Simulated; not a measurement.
# C₄H₁₁BO: a spread of methods and bases, part 2 of 2

Gaussian basis; the settings change from run to run.

## (6) wB97X/ANO-RCC-VTZP

Set apart from the defaults: atoms shaken by 0.15 Å, a grid of angular degree 11, relativity set to scalar, the search for lower states set to full.

Contents of in.yaml:

```yaml
crystal:
  periodic: [false, false, false]
  atoms:
    - {symbol: C, position_ang: [-0.557915, -0.446301, -1.989624]}
    - {symbol: C, position_ang: [-0.215881, -1.228097, -0.583912]}
    - {symbol: B, position_ang: [0.346092, -0.846287, 0.519778]}
    - {symbol: O, position_ang: [0.138872, -1.820557, 1.557475]}
    - {symbol: C, position_ang: [0.950655, 0.493974, 0.782611]}
    - {symbol: C, position_ang: [0.087978, 1.316510, 1.309516]}
    - {symbol: H, position_ang: [-1.901368, 0.035702, -1.546760]}
    - {symbol: H, position_ang: [-1.164153, -0.631124, -2.956965]}
    - {symbol: H, position_ang: [-0.128140, 0.278876, -1.722250]}
    - {symbol: H, position_ang: [0.547591, -1.725045, -1.427565]}
    - {symbol: H, position_ang: [-1.005829, -2.220226, -0.717648]}
    - {symbol: H, position_ang: [0.598988, -1.205501, 2.454652]}
    - {symbol: H, position_ang: [1.567282, 0.844402, 1.341370]}
    - {symbol: H, position_ang: [1.529748, 0.967067, -0.156506]}
    - {symbol: H, position_ang: [-0.929928, 1.879929, 0.372323]}
    - {symbol: H, position_ang: [-0.591412, 1.436863, 1.900963]}
    - {symbol: H, position_ang: [0.493489, 2.596925, 0.716303]}
basis:
  gaussian: {orbitals: ANO-RCC-VTZP, final_grid: {core_spheres: 5, valence_spheres: 4, degree: 11}}
hamiltonian: {xc: {name: wB97X}, pseudopotentials: {relativity: scalar}}
scf: {lower_state_search: full}
```

Run with:

```bash
dft run in.yaml --threads 4 --pin off --events-out ev --progress --plain --max-ram 11315MiB
```

Output:

```text
Functional definition: wB97X
  name "wB97X"
  cite "Chai & Head-Gordon, J. Chem. Phys. 128, 084106 (2008) doi:10.1063/1.2834918"
  cite "Becke, J. Chem. Phys. 107, 8554 (1997) doi:10.1063/1.475007"
  parameter omega = 0.3/bohr
  parameter cx = 0.157706
  parameter cx1 = 0.726479
  parameter cx2 = 1.04760
  parameter cx3 = -5.70635
  parameter cx4 = 13.2794
  parameter css1 = -4.33879
  parameter css2 = 18.2308
  parameter css3 = -31.7430
  parameter css4 = 17.2901
  parameter cos1 = 2.37031
  parameter cos2 = -11.3995
  parameter cos3 = 6.58405
  parameter cos4 = -3.78132
  # The coefficients of nought are those of the uniform gas.
  exchange = spin_sum(e_x_unif_sr(omega)*poly(b97_u_x, 1 - cx, cx1, cx2, cx3, cx4)) + cx*exact_x_sr(omega)
      + exact_x_lr(omega)
  correlation = spin_sum(e_c_pw_same_spin*poly(b97_u_same, 1, css1, css2, css3, css4))
      + integral(e_c_pw_opposite_spin*poly(b97_u_opposite, 1, cos1, cos2, cos3, cos4))
1981 factors; their error is unknown
611 factors; integrals over basis functions are off by at most 5.7e-6 eV
mean field evaluation 1: about -7029.7660 eV, gradient 7.2e1 eV
mean field evaluation 2: about -7030.0680 eV, gradient 7.4e1 eV
mean field evaluation 4: about -7041.4447 eV, gradient 4.7e0 eV
mean field evaluation 8: about -7041.4850 eV, gradient 2.2e-1 eV
mean field evaluation 16: about -7041.4446 eV, gradient 9.6e-3 eV
mean field -7041.44464559 eV, -258.7683178628 hartree, gradient 1.3e-5 eV, S^2 0.000000; 0 other end points of the search recorded, 0 dependent functions left out
reference -7041.44456485 eV, -258.7683148957 hartree; 24, 24 occupied and 310, 310 virtual orbitals, 1981 factors
Total energy: -7041.44456485 eV, -258.7683148957 hartree
Relativity: scalar
```

Run time: 12 s. Hardware: 4 threads of Arm Neoverse V2, shared host; peak memory 1.5 GiB.

## (7) BHLYP/def2-TZVP

Options: unrestricted orbitals, density fitting with def2-universal-jkfit, high accuracy.

Contents of in.yaml:

```yaml
crystal:
  periodic: [false, false, false]
  atoms:
    - {symbol: C, position_ang: [-0.807127, -0.357827, -1.825917]}
    - {symbol: C, position_ang: [-0.253491, -1.371973, -0.830058]}
    - {symbol: B, position_ang: [0.290161, -0.803849, 0.532224]}
    - {symbol: O, position_ang: [0.128169, -1.607319, 1.624164]}
    - {symbol: C, position_ang: [0.993042, 0.604397, 0.681290]}
    - {symbol: C, position_ang: [-0.026909, 1.698547, 1.023546]}
    - {symbol: H, position_ang: [-1.714120, 0.120269, -1.446460]}
    - {symbol: H, position_ang: [-1.064042, -0.825620, -2.779418]}
    - {symbol: H, position_ang: [-0.086050, 0.436425, -2.037184]}
    - {symbol: H, position_ang: [0.607943, -1.883955, -1.287758]}
    - {symbol: H, position_ang: [-0.983256, -2.164792, -0.636967]}
    - {symbol: H, position_ang: [0.526196, -1.244626, 2.419987]}
    - {symbol: H, position_ang: [1.759404, 0.572221, 1.466644]}
    - {symbol: H, position_ang: [1.512687, 0.878689, -0.242604]}
    - {symbol: H, position_ang: [-0.783249, 1.798054, 0.241512]}
    - {symbol: H, position_ang: [-0.553161, 1.478584, 1.956633]}
    - {symbol: H, position_ang: [0.453803, 2.672765, 1.140385]}
basis:
  gaussian: {orbitals: def2-TZVP, fitting: {mean_field: def2-universal-jkfit}}
magnetization: {spin_polarized: true, initial_magnetization: 0}
hamiltonian: {xc: {name: BHLYP}}
accuracy: high
```

Launched as before.

Output:

```text
Functional definition: BHLYP
  name "BHLYP"
  cite "Becke, J. Chem. Phys. 98, 1372 (1993) doi:10.1063/1.464304"
  cite "Becke, Phys. Rev. A 38, 3098 (1988) doi:10.1103/PhysRevA.38.3098"
  cite "Lee, Yang & Parr, Phys. Rev. B 37, 785 (1988) doi:10.1103/PhysRevB.37.785"
  parameter a = 0.5
  exchange = (1 - a)*b88_x + a*exact_x
  correlation = lyp_c
650 factors; integrals over basis functions are off by at most 8.8e-1 eV
mean field evaluation 1: about -7040.3713 eV, gradient 5.1e1 eV
mean field evaluation 2: about -7041.9400 eV, gradient 4.8e1 eV
mean field evaluation 4: about -7051.3579 eV, gradient 2.3e0 eV
mean field evaluation 8: about -7051.3780 eV, gradient 6.1e-2 eV
mean field evaluation 16: about -7051.3781 eV, gradient 4.4e-6 eV
mean field -7051.37806373 eV, -259.1333642464 hartree, gradient 4.3e-8 eV, S^2 0.000000; 0 other end points of the search recorded, 0 dependent functions left out
reference -7051.37809826 eV, -259.1333655152 hartree; 24, 24 occupied and 228, 228 virtual orbitals, 650 factors
Total energy: -7051.37809826 eV, -259.1333655152 hartree
```

Run time: 11 s. Hardware: 4 threads of Arm Neoverse V2, shared host; peak memory 0.64 GiB.

⟨S²⟩ 0.000.

## (8) wPBEh/cc-pVTZ-DK

Set apart from the defaults: atoms shaken by 0.03 Å, density fitting with cc-pVTZ-jkfit, high accuracy.

Contents of in.yaml:

```yaml
crystal:
  periodic: [false, false, false]
  atoms:
    - {symbol: C, position_ang: [-0.786054, -0.364947, -1.821649]}
    - {symbol: C, position_ang: [-0.287984, -1.350805, -0.838481]}
    - {symbol: B, position_ang: [0.320749, -0.811736, 0.561122]}
    - {symbol: O, position_ang: [0.104198, -1.631254, 1.589023]}
    - {symbol: C, position_ang: [1.005318, 0.631414, 0.669327]}
    - {symbol: C, position_ang: [0.003774, 1.716100, 1.001805]}
    - {symbol: H, position_ang: [-1.637997, 0.120104, -1.440756]}
    - {symbol: H, position_ang: [-1.069674, -0.835363, -2.747900]}
    - {symbol: H, position_ang: [-0.103904, 0.401504, -2.071772]}
    - {symbol: H, position_ang: [0.607188, -1.861325, -1.262600]}
    - {symbol: H, position_ang: [-0.967422, -2.139784, -0.629768]}
    - {symbol: H, position_ang: [0.525860, -1.273974, 2.416511]}
    - {symbol: H, position_ang: [1.740590, 0.632561, 1.376254]}
    - {symbol: H, position_ang: [1.554071, 0.902943, -0.254685]}
    - {symbol: H, position_ang: [-0.821677, 1.785249, 0.218942]}
    - {symbol: H, position_ang: [-0.522003, 1.462960, 1.923372]}
    - {symbol: H, position_ang: [0.453142, 2.698705, 1.139889]}
basis:
  gaussian: {orbitals: cc-pVTZ-DK, fitting: {mean_field: cc-pVTZ-jkfit}}
hamiltonian: {xc: {name: wPBEh}}
accuracy: high
output: {forces: true}
```

Launched as before.

Output:

```text
Functional definition: wPBEh
  name "wPBEh"
  cite "Heyd, Scuseria & Ernzerhof, J. Chem. Phys. 118, 8207 (2003) doi:10.1063/1.1564060"
  cite "Krukau, Vydrov, Izmaylov & Scuseria, J. Chem. Phys. 125, 224106 (2006) doi:10.1063/1.2404663"
  cite "Heyd & Scuseria, J. Chem. Phys. 120, 7274 (2004) doi:10.1063/1.1668634"
  cite "Ernzerhof & Perdew, J. Chem. Phys. 109, 3313 (1998) doi:10.1063/1.476928"
  cite "Perdew, Burke & Ernzerhof, Phys. Rev. Lett. 77, 3865 (1996) doi:10.1103/PhysRevLett.77.3865"
  parent pbe
  parameter a = 0.25
  parameter omega = 0.11/bohr
  exchange = wpbe_x - a*pbe_x_sr(omega) + a*exact_x_sr(omega)
  correlation = pbe_c
804 factors; integrals over basis functions are off by at most 6.8e-1 eV
804 factors; integrals over basis functions are off by at most 3.7e-10 eV
mean field evaluation 1: about -7033.6445 eV, gradient 8.8e1 eV
mean field evaluation 2: about -7020.8430 eV, gradient 1.1e2 eV
mean field evaluation 4: about -7050.2169 eV, gradient 6.4e0 eV
mean field evaluation 8: about -7050.3010 eV, gradient 3.1e-1 eV
mean field evaluation 16: about -7050.3012 eV, gradient 4.7e-5 eV
mean field -7050.30121707 eV, -259.0937908614 hartree, gradient 4.1e-8 eV, S^2 0.000000; 0 other end points of the search recorded, 0 dependent functions left out
the calculation of the forces begins
reference -7050.30122160 eV, -259.0937910280 hartree; 24, 24 occupied and 310, 310 virtual orbitals, 804 factors
Total energy: -7050.30122160 eV, -259.0937910280 hartree
Relativity: scalar
Atom 0 at    -0.786054    -0.364947    -1.821649 Å, force    -0.345730    -0.545534    -0.516913 eV/Å
Atom 1 at    -0.287984    -1.350805    -0.838481 Å, force     2.475273     0.017481     1.185269 eV/Å
Atom 2 at     0.320749    -0.811736     0.561122 Å, force    -0.770840     0.979391    -2.327283 eV/Å
Atom 3 at     0.104198    -1.631254     1.589023 Å, force     0.931696     0.175379     2.551785 eV/Å
Atom 4 at     1.005318     0.631414     0.669327 Å, force    -1.160392    -0.461695    -2.269212 eV/Å
Atom 5 at     0.003774     1.716100     1.001805 Å, force    -1.618872    -0.029348    -0.693582 eV/Å
Atom 6 at    -1.637997     0.120104    -1.440756 Å, force    -1.348667     0.722506     0.402722 eV/Å
Atom 7 at    -1.069674    -0.835363    -2.747900 Å, force    -0.199536    -0.223764    -0.495394 eV/Å
Atom 8 at    -0.103904     0.401504    -2.071772 Å, force     1.062276     0.829958    -0.170175 eV/Å
Atom 9 at     0.607188    -1.861325    -1.262600 Å, force    -0.281187     0.029594     0.033434 eV/Å
Atom 10 at    -0.967422    -2.139784    -0.629768 Å, force    -0.849002    -0.710877     0.097668 eV/Å
Atom 11 at     0.525860    -1.273974     2.416511 Å, force    -0.707272    -0.720591    -1.145031 eV/Å
Atom 12 at     1.740590     0.632561     1.376254 Å, force     2.132599    -0.039212     2.320802 eV/Å
Atom 13 at     1.554071     0.902943    -0.254685 Å, force    -0.428265    -0.247747     0.146998 eV/Å
Atom 14 at    -0.821677     1.785249     0.218942 Å, force     1.107190     0.084109     0.836637 eV/Å
Atom 15 at    -0.522003     1.462960     1.923372 Å, force    -0.025495     0.109985     0.173848 eV/Å
Atom 16 at     0.453142     2.698705     1.139889 Å, force     0.026224     0.030366    -0.131573 eV/Å
Dipole moment:     0.188423     0.176547     0.214444 e Å
```

Wall time 12 s (4 threads of Arm Neoverse V2, shared host); peak memory 1.3 GiB.

Largest force 3.152 eV/Å, dipole 1.61 D.

## (9) All runs side by side

```
             level  charge  multiplicity  geometry  functions  energy (eV)   time
    RPA/cc-pVTZ-DK       0             1    shaken        334    -7043.733  3.5 s
    r2SCAN0/STO-3G       0             1   relaxed         41    -6961.242  2.2 s
  PBE0-DH/def2-SVP       0             1   relaxed        139    -7038.930    7 s
     wPBEh/pcseg-2       0             1   relaxed        334    -7047.645    8 s
wB97X/ANO-RCC-VTZP       0             1    shaken        334    -7041.445   12 s
   BHLYP/def2-TZVP       0             1   relaxed        252    -7051.378   11 s
  wPBEh/cc-pVTZ-DK       0             1    shaken        334    -7050.301   12 s
```

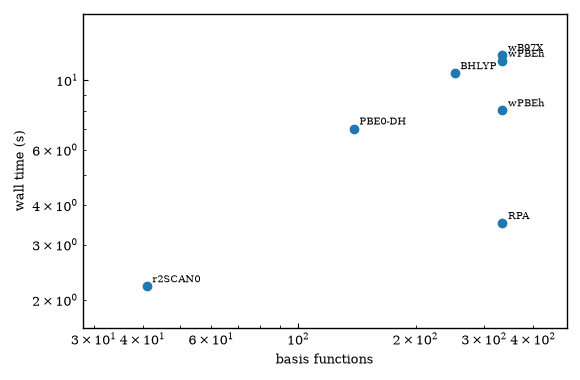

Wall time against the number of basis functions (shared host).

## (10) What came out

The summary covers parts 1 to 2.

| quantity | value |
| --- | --- |
| runs | 7 |
| quickest | r2SCAN0/STO-3G, 2.2 s |
| slowest | wB97X/ANO-RCC-VTZP, 12 s |
| spread of total energies, same state and geometry | 90.1 eV |
| dipole, same state and geometry | 1.38 to 1.45 D |

wB97X/ANO-RCC-VTZP took 5 times as long as r2SCAN0/STO-3G. The jobs differ in tasks and options as well as level. The totals spread over 90 eV; they can't be compared across methods or bases. At the PBE0-D4/def2-TZVP geometry and in the same state, runs without warnings or point charges leave forces up to 3.38 eV/Å (r2SCAN0/STO-3G). At that geometry and state the dipole changes by 5 % between the lowest and highest value.
